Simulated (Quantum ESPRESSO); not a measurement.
# How the atoms of PtSe₂ vibrate

Sudovikovite (PtSe₂) in the trigonal space group P3̄m1. The arrows show how the atoms move in two of the vibrations at the zone centre; half a period later all arrows turn round. Modes computed with PBE in Quantum ESPRESSO by linear response (a plane-wave cutoff of 544 eV and 12 × 12 × 8 k-points), at the computed lattice constants.

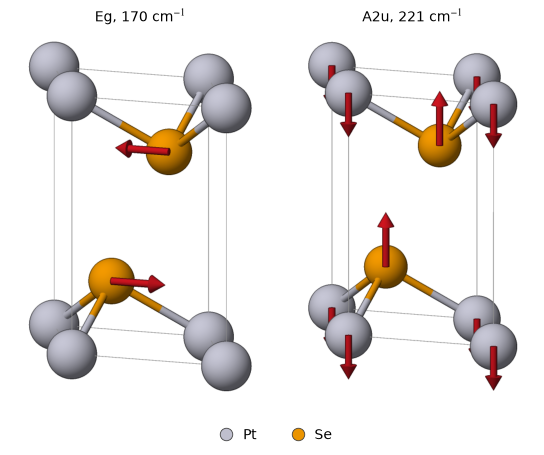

- The Eg mode at 170 cm⁻¹ is twofold, so the motion can also point elsewhere; in it the Pt atom stays at rest and the Se atoms move.
- The A2u mode at 221 cm⁻¹: Se has 55 % of the kinetic energy.

Its layers are held together partly by dispersion forces, which PBE leaves out, so spacings and soft modes between them are uncertain.

Wall times in the study that this comes from, which may hold more runs than are used here (PBE, PtSe2, 3 atoms, k-mesh 12×12×8, cutoff 40 Ry), all on 8 MPI ranks of Arm Neoverse V2, shared host:

| program | run | wall time |
| --- | --- | --- |
| Quantum ESPRESSO's pw.x | SCF | 16 s |
| Quantum ESPRESSO's ph.x | phonons by linear response | 6.4 min |

Each time is that of one step. Some steps read the files of earlier runs, which need not all be listed here.

[This study's Quantum ESPRESSO runs used version 7.5.]
